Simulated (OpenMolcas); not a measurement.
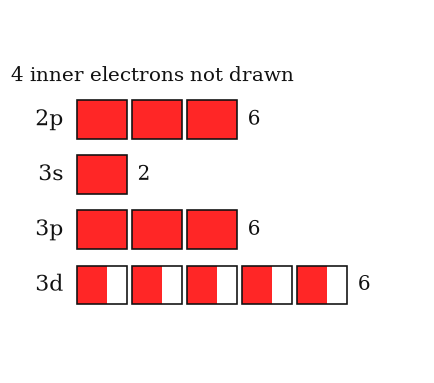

**Figure 1.** The outer shells of the leading configuration of the lowest level: a box for each of the 2l + 1 orbitals, shaded by the share of the shell that is filled, with the electron count at the right.

**Run report: Co³⁺, multiconfigurational calculation**

Co³⁺, among 4 point charges of −2.5 e at 2.04 Å, square (D4h), whose field is part of the energies. Computed at this level: state-averaged SS-CASPT2, IPEA shift 0.25, imaginary shift 0.1 hartree, closed shells 3s 3p correlated, active space 6 electrons in the shell 3d, basis ANO-RCC-VDZP, DKH2 scalar Hamiltonian, spin-orbit coupling by RASSI with atomic mean-field integrals (OpenMolcas).

### The input
```
&GATEWAY
Coord
1

Co 0.0 0.0 0.0
Basis=ANO-RCC-VDZP
Group=XYZ
NoMove
AngMom=0.0 0.0 0.0
AMFI
XField
2 Angstrom 0
2.040000 0.000000 0.000000 -2.500000
0.000000 2.040000 0.000000 -2.500000
&SEWARD
&RASSCF
FileOrb=start.orb
Symmetry=1
Spin=5
nActEl=6 0 0
Inactive=3 6
Ras2=5 0
CIRoot=5 5 1
SDav=5
CIMx=300
Iter=120 100
PrWF=0.3
OrbListing=Nothing
MaxOrb=0
>>> COPY $Project.JobIph JOB001
&RASSCF
FileOrb=start.orb
Symmetry=1
Spin=3
nActEl=6 0 0
Inactive=3 6
Ras2=5 0
CIRoot=45 45 1
SDav=45
CIMx=300
Iter=120 100
PrWF=0.3
OrbListing=Nothing
MaxOrb=0
>>> COPY $Project.JobIph JOB002
&RASSCF
FileOrb=start.orb
Symmetry=1
Spin=1
nActEl=6 0 0
Inactive=3 6
Ras2=5 0
CIRoot=50 50 1
SDav=50
CIMx=300
Iter=120 100
PrWF=0.3
OrbListing=Nothing
MaxOrb=0
>>> COPY $Project.JobIph JOB003
&RASSI
NrOfJobIphs=3 5 45 50
1 2 3 4 5
1 2 3 4 5 6 7 8 9 10 11 12 13 14 15 16 17 18 19 20 21 22 23 24 25 26 27
28 29 30 31 32 33 34 35 36 37 38 39 40 41 42 43 44 45
1 2 3 4 5 6 7 8 9 10 11 12 13 14 15 16 17 18 19 20 21 22 23 24 25 26 27
28 29 30 31 32 33 34 35 36 37 38 39 40 41 42 43 44 45 46 47 48 49 50
IphNames
JOB001
JOB002
JOB003
EJob
SpinOrbit
DIPRint=1.0
SOCoupling=1000.0
Subsets=2
Property=9
'ANGMOM' 1 'ANGMOM' 2 'ANGMOM' 3 'MLTPL  1' 1 'MLTPL  1' 2 'MLTPL  1' 3
'AMFI' 1 'AMFI' 2 'AMFI' 3
SOProperty=3
'ANGMOM' 1 'ANGMOM' 2 'ANGMOM' 3
>>> COPY JOB001 $Project.JobIph
&CASPT2
Multistate=5 1 2 3 4 5
NoMult
Frozen=2 3
IPEA=0.25
Imaginary=0.1
MaxIter=60
WThr=0.0 0.3 0.05
PrWF=0.5
NoMix
>>> COPY JOB002 $Project.JobIph
&CASPT2
Multistate=45 1 2 3 4 5 6 7 8 9 10 11 12 13 14 15 16 17 18 19 20 21 22
23 24 25 26 27 28 29 30 31 32 33 34 35 36 37 38 39 40 41 42 43 44 45
NoMult
Frozen=2 3
IPEA=0.25
Imaginary=0.1
MaxIter=60
WThr=0.0 0.3 0.05
PrWF=0.5
NoMix
>>> COPY JOB003 $Project.JobIph
&CASPT2
Multistate=50 1 2 3 4 5 6 7 8 9 10 11 12 13 14 15 16 17 18 19 20 21 22
23 24 25 26 27 28 29 30 31 32 33 34 35 36 37 38 39 40 41 42 43 44 45 46
47 48 49 50
NoMult
Frozen=2 3
IPEA=0.25
Imaginary=0.1
MaxIter=60
WThr=0.0 0.3 0.05
PrWF=0.5
NoMix
```

The file start.orb holds starting orbitals from an earlier step. A driver script formed the levels outside the program, from RASSI's spin-orbit matrix and the CASPT2 energies (for multi-state variants, the effective Hamiltonian), averaged over the components of each term or state. The log and the time are those of the CASPT2 step.

Hardware: 1 thread of Arm Neoverse V1, 24 GiB of memory available, shared host.

Run as:
```bash
OMP_NUM_THREADS=1 MOLCAS_MEM=1689 MOLCAS_PROJECT=a pymolcas a.inp > a.log  # once for each step of the input, in one work folder
```

### Log (extracts)
```
--- CASPT2 ---
Orbital specifications:
      -----------------------

      Symmetry species                           1   2
                                                ag  au
      Frozen orbitals                            2   3
      Inactive orbitals                          1   3
      Active orbitals                            5   0
      Secondary orbitals                         7  13
      Deleted orbitals                           0   0
      Number of basis functions                 15  19
Type of calculation                        SS-CASPT2
      Fock operator                              state-specific
      IPEA shift                                 0.25
      Real shift                                 0.00
      Imaginary shift                            0.10
      The input orbitals will be transformed to quasi-canonical
Reference energy:       -1397.6736534692
      E2 (Non-variational):      -0.3143982040
      Shift correction:          -0.0000911153
      E2 (Variational):          -0.3144893193
      Total energy:           -1397.9881427885
      Residual norm:              0.0000002081
      Reference weight:           0.95489
      Contributions to the CASPT2 correlation energy
      Active & Virtual Only:         -0.0972532129
      One Inactive Excited:          -0.1510085704
      Two Inactive Excited:          -0.0661364207
Reference energy:       -1397.6573241255
      E2 (Non-variational):      -0.3117475855
      Shift correction:          -0.0000895539
      E2 (Variational):          -0.3118371394
      Total energy:           -1397.9691612648
      Residual norm:              0.0000003651
      Reference weight:           0.95567
      Contributions to the CASPT2 correlation energy
      Active & Virtual Only:         -0.0953609974
      One Inactive Excited:          -0.1502762761
      Two Inactive Excited:          -0.0661103119
::    CASPT2 Root  1     Total energy:  -1397.98814279
::    CASPT2 Root  2     Total energy:  -1397.96916126
::    CASPT2 Root  3     Total energy:  -1397.96916126
::    CASPT2 Root  4     Total energy:  -1397.92440203
::    CASPT2 Root  5     Total energy:  -1397.90410643
--- CASPT2 ---
Orbital specifications:
      -----------------------

      Symmetry species                           1   2
                                                ag  au
      Frozen orbitals                            2   3
      Inactive orbitals                          1   3
      Active orbitals                            5   0
      Secondary orbitals                         7  13
      Deleted orbitals                           0   0
      Number of basis functions                 15  19
Type of calculation                        SS-CASPT2
      Fock operator                              state-specific
      IPEA shift                                 0.25
      Real shift                                 0.00
      Imaginary shift                            0.10
      The input orbitals will be transformed to quasi-canonical
Reference energy:       -1397.5524485848
      E2 (Non-variational):      -0.3190222397
      Shift correction:          -0.0000893897
      E2 (Variational):          -0.3191116294
      Total energy:           -1397.8715602141
      Residual norm:              0.0000005462
      Reference weight:           0.95480
      Contributions to the CASPT2 correlation energy
      Active & Virtual Only:         -0.0977991908
      One Inactive Excited:          -0.1562888032
      Two Inactive Excited:          -0.0649342457
Reference energy:       -1397.5516967028
      E2 (Non-variational):      -0.3218035017
      Shift correction:          -0.0000948315
      E2 (Variational):          -0.3218983332
      Total energy:           -1397.8735950360
      Residual norm:              0.0000008886
      Reference weight:           0.95368
      Contributions to the CASPT2 correlation energy
      Active & Virtual Only:         -0.0991476929
      One Inactive Excited:          -0.1584477194
      Two Inactive Excited:          -0.0642080894
::    CASPT2 Root  1     Total energy:  -1397.87156021
::    CASPT2 Root  2     Total energy:  -1397.87359504
::    CASPT2 Root  3     Total energy:  -1397.87359504
::    CASPT2 Root  4     Total energy:  -1397.86814176
::    CASPT2 Root  5     Total energy:  -1397.86515270
::    CASPT2 Root  6     Total energy:  -1397.86257630
::    CASPT2 Root  7     Total energy:  -1397.86257630
::    CASPT2 Root  8     Total energy:  -1397.85882636
::    CASPT2 Root  9     Total energy:  -1397.85216302
::    CASPT2 Root 10     Total energy:  -1397.85216302
::    CASPT2 Root 11     Total energy:  -1397.85670661
::    CASPT2 Root 12     Total energy:  -1397.85434291
::    CASPT2 Root 13     Total energy:  -1397.85434291
::    CASPT2 Root 14     Total energy:  -1397.85284917
::    CASPT2 Root 15     Total energy:  -1397.85717471
::    CASPT2 Root 16     Total energy:  -1397.84094190
::    CASPT2 Root 17     Total energy:  -1397.84466511
::    CASPT2 Root 18     Total energy:  -1397.84466512
::    CASPT2 Root 19     Total energy:  -1397.83704266
::    CASPT2 Root 20     Total energy:  -1397.83107140
::    CASPT2 Root 21     Total energy:  -1397.83107140
::    CASPT2 Root 22     Total energy:  -1397.82540870
::    CASPT2 Root 23     Total energy:  -1397.81142674
::    CASPT2 Root 24     Total energy:  -1397.81142674
::    CASPT2 Root 25     Total energy:  -1397.80405006
::    CASPT2 Root 26     Total energy:  -1397.79249755
::    CASPT2 Root 27     Total energy:  -1397.79249755
::    CASPT2 Root 28     Total energy:  -1397.79243758
::    CASPT2 Root 29     Total energy:  -1397.78750392
::    CASPT2 Root 30     Total energy:  -1397.78934547
--- CASPT2 ---
Orbital specifications:
      -----------------------

      Symmetry species                           1   2
                                                ag  au
      Frozen orbitals                            2   3
      Inactive orbitals                          1   3
      Active orbitals                            5   0
      Secondary orbitals                         7  13
      Deleted orbitals                           0   0
      Number of basis functions                 15  19
Type of calculation                        SS-CASPT2
      Fock operator                              state-specific
      IPEA shift                                 0.25
      Real shift                                 0.00
      Imaginary shift                            0.10
      The input orbitals will be transformed to quasi-canonical
Reference energy:       -1397.5008806623
      E2 (Non-variational):      -0.3212413430
      Shift correction:          -0.0000935491
      E2 (Variational):          -0.3213348920
      Total energy:           -1397.8222155543
      Residual norm:              0.0000004714
      Reference weight:           0.95370
      Contributions to the CASPT2 correlation energy
      Active & Virtual Only:         -0.0972416542
      One Inactive Excited:          -0.1651397794
      Two Inactive Excited:          -0.0588599094
Reference energy:       -1397.5004649101
      E2 (Non-variational):      -0.3215537980
      Shift correction:          -0.0000938445
      E2 (Variational):          -0.3216476425
      Total energy:           -1397.8221125526
      Residual norm:              0.0000004711
      Reference weight:           0.95358
      Contributions to the CASPT2 correlation energy
      Active & Virtual Only:         -0.0971557231
      One Inactive Excited:          -0.1660533875
      Two Inactive Excited:          -0.0583446874
::    CASPT2 Root  1     Total energy:  -1397.82221555
::    CASPT2 Root  2     Total energy:  -1397.82211255
::    CASPT2 Root  3     Total energy:  -1397.81151538
::    CASPT2 Root  4     Total energy:  -1397.81151538
::    CASPT2 Root  5     Total energy:  -1397.81435810
::    CASPT2 Root  6     Total energy:  -1397.80523523
::    CASPT2 Root  7     Total energy:  -1397.80523523
::    CASPT2 Root  8     Total energy:  -1397.80708453
::    CASPT2 Root  9     Total energy:  -1397.79794235
::    CASPT2 Root 10     Total energy:  -1397.79853250
::    CASPT2 Root 11     Total energy:  -1397.78967972
::    CASPT2 Root 12     Total energy:  -1397.79111710
::    CASPT2 Root 13     Total energy:  -1397.79111710
::    CASPT2 Root 14     Total energy:  -1397.79337251
::    CASPT2 Root 15     Total energy:  -1397.79337251
::    CASPT2 Root 16     Total energy:  -1397.79142287
::    CASPT2 Root 17     Total energy:  -1397.79102933
::    CASPT2 Root 18     Total energy:  -1397.78855673
::    CASPT2 Root 19     Total energy:  -1397.77020059
::    CASPT2 Root 20     Total energy:  -1397.77222534
::    CASPT2 Root 21     Total energy:  -1397.76376806
::    CASPT2 Root 22     Total energy:  -1397.76376806
::    CASPT2 Root 23     Total energy:  -1397.76354743
::    CASPT2 Root 24     Total energy:  -1397.76197130
::    CASPT2 Root 25     Total energy:  -1397.77716528
::    CASPT2 Root 26     Total energy:  -1397.74996560
::    CASPT2 Root 27     Total energy:  -1397.74996560
::    CASPT2 Root 28     Total energy:  -1397.75117786
::    CASPT2 Root 29     Total energy:  -1397.75117786
::    CASPT2 Root 30     Total energy:  -1397.71605237
```

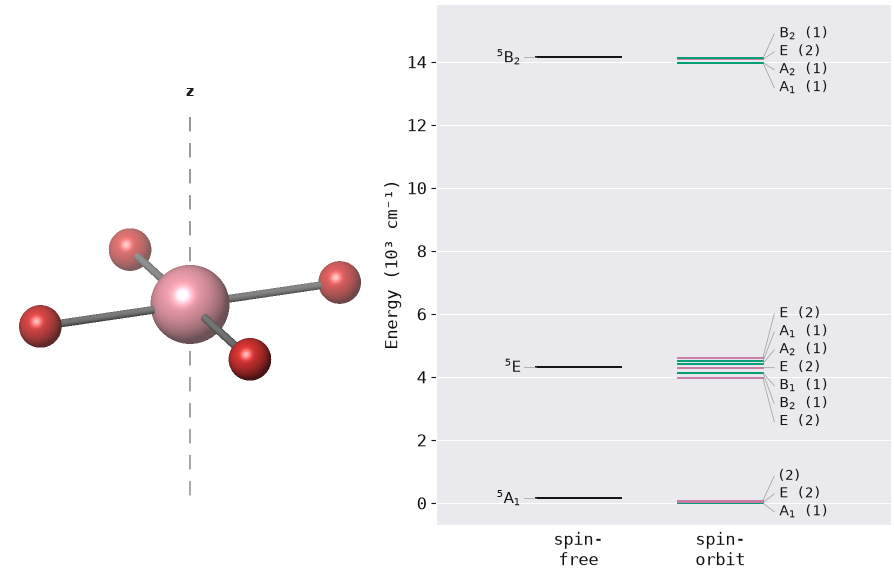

**Figure 2.** Co³⁺ (3d⁶) among 4 point charges of −2.5 e at 2.04 Å, arranged as: square (D4h), with its levels. Labels give the representation in O, Td, D4 or D3 as the site allows (double group for half-integer spin) where it could be assigned and, in brackets, the degeneracy; spin-free states, where drawn, share the zero of the spin-orbit levels. The ground level is A₁, non-degenerate, 100 % from states of spin multiplicity 5. The next level lies at 20 cm⁻¹ (E). The lowest spin-free state is ⁵A₁, from the free-ion D term; of the same spin there follow at 4,170 cm⁻¹ (⁵E) and 14,000 cm⁻¹ (⁵B₂) above it.

### Summary

- outcome: converged
- energy of the lowest spin-free term: −1397.98814 hartree
- energy of the lowest spin-orbit level: −1397.98882 hartree
- CASPT2 correlation energy: −0.3145 hartree
- largest spread among components of a term: 0.0 cm⁻¹
- lowest reference weight: 0.947
- wall time: 6.7 s

### Remarks

Caveats: point charges lack covalency, field too small at true ligand charges; small active space favours high spin, ground spin may be wrong.
